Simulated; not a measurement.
# Run report: CH₆ClFGeSi, molecular dynamics (part 1 of 2)

CH₆ClFGeSi, SMILES [CH3][Ge]([F])([SiH3])[Cl], computed with RKS PBE/6-31G*.

The geometry comes from this level: PBE0-D4/def2-TZVP. Figures and captions count atoms from 1; the log counts them from 0 in places.

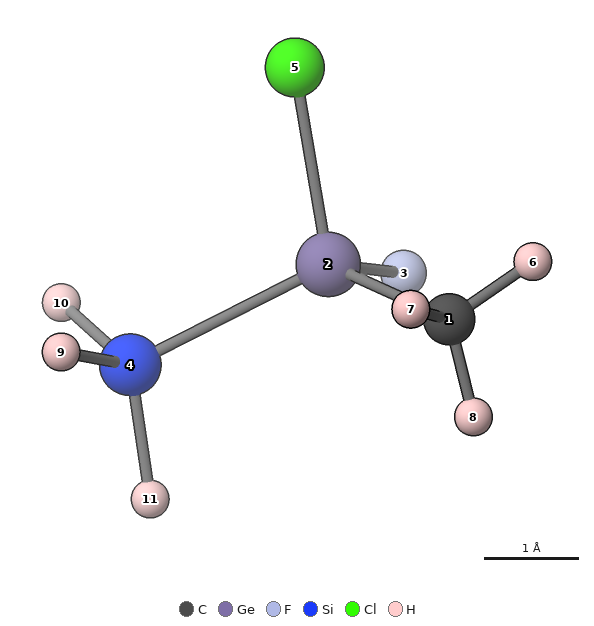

Figure 1. The input geometry (ball-and-stick view, seen at a tilt; atoms are numbered from 1 in the order of the input). Sticks mark near contacts. Bond lengths as drawn: Cl–Ge 2.16 Å, C–Ge 1.93 Å, C–H 1.09 Å, F–Ge 1.74 Å, Ge–Si 2.39 Å and H–Si 1.48 to 1.49 Å.

Input:
```yaml
crystal:
  periodic: [false, false, false]
  atoms:
    - {symbol: C, position_ang: [0.147476, -1.074356, 1.541034]}
    - {symbol: Ge, position_ang: [0.683237, 0.023550, 0.040661]}
    - {symbol: F, position_ang: [1.826010, -0.929560, -0.870661]}
    - {symbol: Si, position_ang: [-0.906125, 0.890601, -1.514936]}
    - {symbol: Cl, position_ang: [1.833385, 1.683194, 0.805740]}
    - {symbol: H, position_ang: [1.040516, -1.373663, 2.090418]}
    - {symbol: H, position_ang: [-0.510597, -0.509651, 2.202140]}
    - {symbol: H, position_ang: [-0.372745, -1.963250, 1.181707]}
    - {symbol: H, position_ang: [-1.844120, 1.772201, -0.775027]}
    - {symbol: H, position_ang: [-0.177600, 1.659834, -2.551357]}
    - {symbol: H, position_ang: [-1.654138, -0.236001, -2.128920]}
basis:
  gaussian: {orbitals: "6-31G*"}
hamiltonian: {xc: {name: PBE}}
md: {timestep: 0.5 fs, n_steps: 50, ensemble: nvt_langevin, temperature: 500, initial_velocities: maxwell_boltzmann, friction: 0.01, seed: 705}
```

Machine: 2 CPU threads, shared host.

Launched with:
```bash
dft run in.yaml --threads 2 --pin off --events-out ev --progress --plain --max-ram 31744MiB --backend cpu
```

Log:
```
Functional definition: PBE
  name "PBE"
  cite "Perdew, Burke & Ernzerhof, Phys. Rev. Lett. 77, 3865 (1996) doi:10.1103/PhysRevLett.77.3865"
  parent pbe
  parameter kappa = 0.804
  parameter beta = 0.06672455060314922
  exchange = pbe_x(kappa = kappa, mu = beta*pi^2/3)
  correlation = pbe_c(beta = beta)
1355 factors; their error is unknown
mean field evaluation 1: about -80734.9440 eV, gradient 6.0e1 eV
mean field evaluation 2: about -80719.8146 eV, gradient 1.1e2 eV
mean field evaluation 4: about -80742.0770 eV, gradient 7.2e0 eV
mean field evaluation 8: about -80742.1825 eV, gradient 2.0e-1 eV
mean field evaluation 16: about -80742.1119 eV, gradient 2.5e-4 eV
mean field -80742.11190406 eV, -2967.2178835049 hartree, gradient 5.9e-5 eV, S^2 0.000000; 0 other end points of the search recorded, 0 dependent functions left out
the calculation of the forces begins
reference -80742.11194719 eV, -2967.2178850899 hartree; 42, 42 occupied and 73, 73 virtual orbitals, 1355 factors
md step     0: t =     0.00 fs  T =   454.5 K  F+E_penalty+E_count = -80742.11190406 eV  E_kin = 0.646300 eV  (27 SCF iters)
these checks for a lower state are left out or cut short: starts, cluster_reference, orbital_swaps, neighbouring_geometries, increment
1355 factors; their error is unknown
mean field -80742.09341403 eV, -2967.2172040090 hartree, gradient 1.1e-5 eV, S^2 0.000000; 0 other end points of the search recorded, 0 dependent functions left out
the calculation of the forces begins
reference -80742.09345715 eV, -2967.2172055937 hartree; 42, 42 occupied and 73, 73 virtual orbitals, 1355 factors
md step     1: t =     0.50 fs  T =   403.3 K  F+E_penalty+E_count = -80742.09341403 eV  E_kin = 0.573500 eV  (29 SCF iters)
[... from here on the SCF iterations and repeated set-up lines of each step are left out, up to the last step ...]
md step     2: t =     1.00 fs  T =   375.1 K  F+E_penalty+E_count = -80742.05894469 eV  E_kin = 0.533311 eV  (29 SCF iters)
md step     3: t =     1.50 fs  T =   330.0 K  F+E_penalty+E_count = -80742.01710326 eV  E_kin = 0.469212 eV  (30 SCF iters)
md step     4: t =     2.00 fs  T =   327.4 K  F+E_penalty+E_count = -80741.97870232 eV  E_kin = 0.465588 eV  (30 SCF iters)
md step     5: t =     2.50 fs  T =   297.9 K  F+E_penalty+E_count = -80741.95091977 eV  E_kin = 0.423585 eV  (30 SCF iters)
md step     6: t =     3.00 fs  T =   325.7 K  F+E_penalty+E_count = -80741.93546721 eV  E_kin = 0.463085 eV  (30 SCF iters)
md step     7: t =     3.50 fs  T =   316.0 K  F+E_penalty+E_count = -80741.93167540 eV  E_kin = 0.449266 eV  (30 SCF iters)
md step     8: t =     4.00 fs  T =   340.8 K  F+E_penalty+E_count = -80741.94285468 eV  E_kin = 0.484531 eV  (30 SCF iters)
md step     9: t =     4.50 fs  T =   355.3 K  F+E_penalty+E_count = -80741.96679081 eV  E_kin = 0.505136 eV  (30 SCF iters)
md step    10: t =     5.00 fs  T =   381.4 K  F+E_penalty+E_count = -80741.99328105 eV  E_kin = 0.542274 eV  (30 SCF iters)
md step    11: t =     5.50 fs  T =   383.1 K  F+E_penalty+E_count = -80742.01242283 eV  E_kin = 0.544735 eV  (30 SCF iters)
md step    12: t =     6.00 fs  T =   418.3 K  F+E_penalty+E_count = -80742.02121798 eV  E_kin = 0.594795 eV  (30 SCF iters)
md step    13: t =     6.50 fs  T =   398.9 K  F+E_penalty+E_count = -80742.01943918 eV  E_kin = 0.567236 eV  (30 SCF iters)
md step    14: t =     7.00 fs  T =   397.5 K  F+E_penalty+E_count = -80742.00764956 eV  E_kin = 0.565138 eV  (29 SCF iters)
md step    15: t =     7.50 fs  T =   406.3 K  F+E_penalty+E_count = -80741.98806135 eV  E_kin = 0.577655 eV  (30 SCF iters)
md step    16: t =     8.00 fs  T =   414.4 K  F+E_penalty+E_count = -80741.96312854 eV  E_kin = 0.589157 eV  (30 SCF iters)
md step    17: t =     8.50 fs  T =   422.9 K  F+E_penalty+E_count = -80741.93366228 eV  E_kin = 0.601348 eV  (30 SCF iters)
md step    18: t =     9.00 fs  T =   409.2 K  F+E_penalty+E_count = -80741.90496177 eV  E_kin = 0.581817 eV  (29 SCF iters)
md step    19: t =     9.50 fs  T =   397.1 K  F+E_penalty+E_count = -80741.88062656 eV  E_kin = 0.564574 eV  (30 SCF iters)
md step    20: t =    10.00 fs  T =   364.8 K  F+E_penalty+E_count = -80741.85826383 eV  E_kin = 0.518738 eV  (30 SCF iters)
md step    21: t =    10.50 fs  T =   344.8 K  F+E_penalty+E_count = -80741.83906801 eV  E_kin = 0.490321 eV  (30 SCF iters)
md step    22: t =    11.00 fs  T =   331.7 K  F+E_penalty+E_count = -80741.82441872 eV  E_kin = 0.471620 eV  (30 SCF iters)
md step    23: t =    11.50 fs  T =   320.5 K  F+E_penalty+E_count = -80741.81653169 eV  E_kin = 0.455650 eV  (30 SCF iters)
md step    24: t =    12.00 fs  T =   308.5 K  F+E_penalty+E_count = -80741.81468208 eV  E_kin = 0.438630 eV  (30 SCF iters)
md step    25: t =    12.50 fs  T =   311.4 K  F+E_penalty+E_count = -80741.82016214 eV  E_kin = 0.442826 eV  (30 SCF iters)
md step    26: t =    13.00 fs  T =   311.0 K  F+E_penalty+E_count = -80741.83755083 eV  E_kin = 0.442144 eV  (30 SCF iters)
md step    27: t =    13.50 fs  T =   326.5 K  F+E_penalty+E_count = -80741.86230272 eV  E_kin = 0.464285 eV  (30 SCF iters)
md step    28: t =    14.00 fs  T =   337.8 K  F+E_penalty+E_count = -80741.89085680 eV  E_kin = 0.480371 eV  (30 SCF iters)
md step    29: t =    14.50 fs  T =   356.8 K  F+E_penalty+E_count = -80741.92173553 eV  E_kin = 0.507286 eV  (30 SCF iters)
md step    30: t =    15.00 fs  T =   384.5 K  F+E_penalty+E_count = -80741.94899420 eV  E_kin = 0.546682 eV  (30 SCF iters)
md step    31: t =    15.50 fs  T =   401.8 K  F+E_penalty+E_count = -80741.96650164 eV  E_kin = 0.571300 eV  (30 SCF iters)
md step    32: t =    16.00 fs  T =   406.5 K  F+E_penalty+E_count = -80741.97114328 eV  E_kin = 0.577945 eV  (30 SCF iters)
md step    33: t =    16.50 fs  T =   374.2 K  F+E_penalty+E_count = -80741.96295756 eV  E_kin = 0.532130 eV  (30 SCF iters)
md step    34: t =    17.00 fs  T =   367.5 K  F+E_penalty+E_count = -80741.94376092 eV  E_kin = 0.522506 eV  (30 SCF iters)
md step    35: t =    17.50 fs  T =   355.5 K  F+E_penalty+E_count = -80741.91535818 eV  E_kin = 0.505496 eV  (30 SCF iters)
md step    36: t =    18.00 fs  T =   329.1 K  F+E_penalty+E_count = -80741.88284592 eV  E_kin = 0.468001 eV  (29 SCF iters)
md step    37: t =    18.50 fs  T =   326.5 K  F+E_penalty+E_count = -80741.85654578 eV  E_kin = 0.464237 eV  (30 SCF iters)
md step    38: t =    19.00 fs  T =   330.4 K  F+E_penalty+E_count = -80741.84443651 eV  E_kin = 0.469771 eV  (28 SCF iters)
md step    39: t =    19.50 fs  T =   344.5 K  F+E_penalty+E_count = -80741.84812814 eV  E_kin = 0.489849 eV  (30 SCF iters)
md step    40: t =    20.00 fs  T =   348.1 K  F+E_penalty+E_count = -80741.86700481 eV  E_kin = 0.495016 eV  (30 SCF iters)
md step    41: t =    20.50 fs  T =   364.7 K  F+E_penalty+E_count = -80741.89858071 eV  E_kin = 0.518613 eV  (30 SCF iters)
md step    42: t =    21.00 fs  T =   394.7 K  F+E_penalty+E_count = -80741.93867479 eV  E_kin = 0.561263 eV  (30 SCF iters)
md step    43: t =    21.50 fs  T =   436.0 K  F+E_penalty+E_count = -80741.97856996 eV  E_kin = 0.619864 eV  (30 SCF iters)
md step    44: t =    22.00 fs  T =   426.0 K  F+E_penalty+E_count = -80742.00586605 eV  E_kin = 0.605643 eV  (30 SCF iters)
md step    45: t =    22.50 fs  T =   422.9 K  F+E_penalty+E_count = -80742.01641314 eV  E_kin = 0.601361 eV  (30 SCF iters)
md step    46: t =    23.00 fs  T =   411.9 K  F+E_penalty+E_count = -80742.00854777 eV  E_kin = 0.585691 eV  (30 SCF iters)
md step    47: t =    23.50 fs  T =   381.1 K  F+E_penalty+E_count = -80741.98370607 eV  E_kin = 0.541921 eV  (30 SCF iters)
md step    48: t =    24.00 fs  T =   378.1 K  F+E_penalty+E_count = -80741.94509025 eV  E_kin = 0.537625 eV  (30 SCF iters)
md step    49: t =    24.50 fs  T =   336.7 K  F+E_penalty+E_count = -80741.89682967 eV  E_kin = 0.478693 eV  (30 SCF iters)
these checks for a lower state are left out or cut short: starts, cluster_reference, orbital_swaps, neighbouring_geometries, increment
1355 factors; their error is unknown
mean field -80741.84801595 eV, -2967.2081857960 hartree, gradient 1.5e-5 eV, S^2 0.000000; 0 other end points of the search recorded, 0 dependent functions left out
the calculation of the forces begins
reference -80741.84805944 eV, -2967.2081873943 hartree; 42, 42 occupied and 73, 73 virtual orbitals, 1355 factors
1355 factors; their error is unknown
mean field evaluation 416: about -80741.9191 eV, gradient 5.8e-1 eV
mean field -80741.84801595 eV, -2967.2081857960 hartree, gradient 1.5e-5 eV, S^2 0.000000; 1 other end points of the search recorded, 0 dependent functions left out
the calculation of the forces begins
reference -80741.84805944 eV, -2967.2081873943 hartree; 42, 42 occupied and 73, 73 virtual orbitals, 1355 factors
md step    50: t =    25.00 fs  T =   306.4 K  F+E_penalty+E_count = -80741.84801595 eV  E_kin = 0.435611 eV  (28 SCF iters)
```

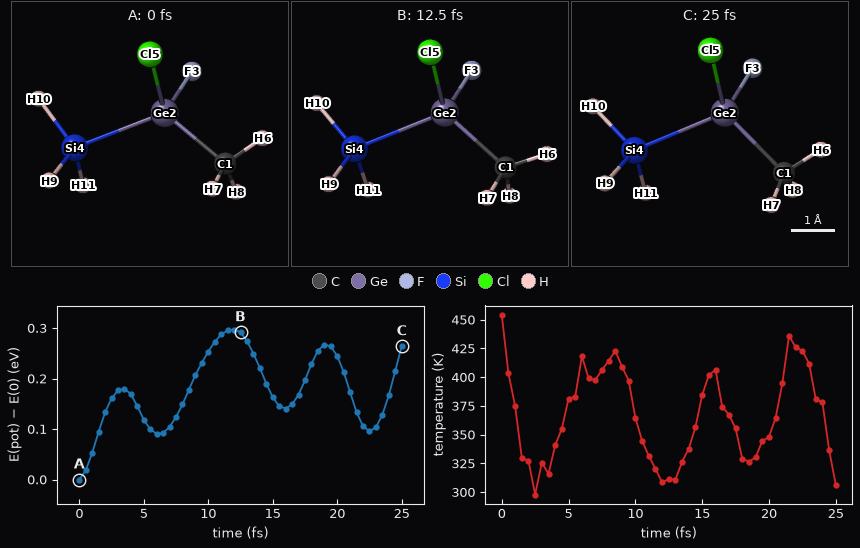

Figure 2. Frames of the molecular dynamics (ball-and-stick, seen at a tilt) above the curves, on which the letters mark them. The trajectory kept here has 51 frames over 25 fs. The temperature starts at 455 K, ranges from 298 to 455 K and averages 364 K over the second half. The potential energy ends 0.264 eV above its first value. After an unweighted best fit of the last frame on the first, the root-mean-square displacement is 0.18 Å.

```
Total energy: -80741.84805944 eV, -2967.2081873943 hartree
Atom 0 at    -0.044030    -1.181611     1.466819 Å, force    -0.419309     1.271772    -0.797287 eV/Å
Atom 1 at     0.684220     0.063454     0.042645 Å, force    -0.480912    -0.428298    -0.248173 eV/Å
Atom 2 at     1.806175    -0.892490    -0.961811 Å, force    -0.328539     0.024014     0.295221 eV/Å
Atom 3 at    -1.023420     0.979328    -1.441628 Å, force    -0.945245     0.788827     1.019312 eV/Å
Atom 4 at     2.015725     1.651844     0.730838 Å, force    -0.069344     0.072273     0.232722 eV/Å
Atom 5 at     0.819343    -1.525658     1.982634 Å, force     1.015824    -0.359563     0.999338 eV/Å
Atom 6 at    -0.799303    -0.705802     2.159386 Å, force     0.588392    -0.467125    -0.752468 eV/Å
Atom 7 at    -0.405628    -2.028666     0.873600 Å, force    -0.532630    -0.076132     0.056672 eV/Å
Atom 8 at    -1.921181     2.008588    -0.585403 Å, force     0.797714    -1.023822    -0.711734 eV/Å
```

The run behind this (11 atoms in its input) needed 1.7 min of wall time on 2 threads of AMD EPYC 7R13. The machine was shared, and the program was a development build.
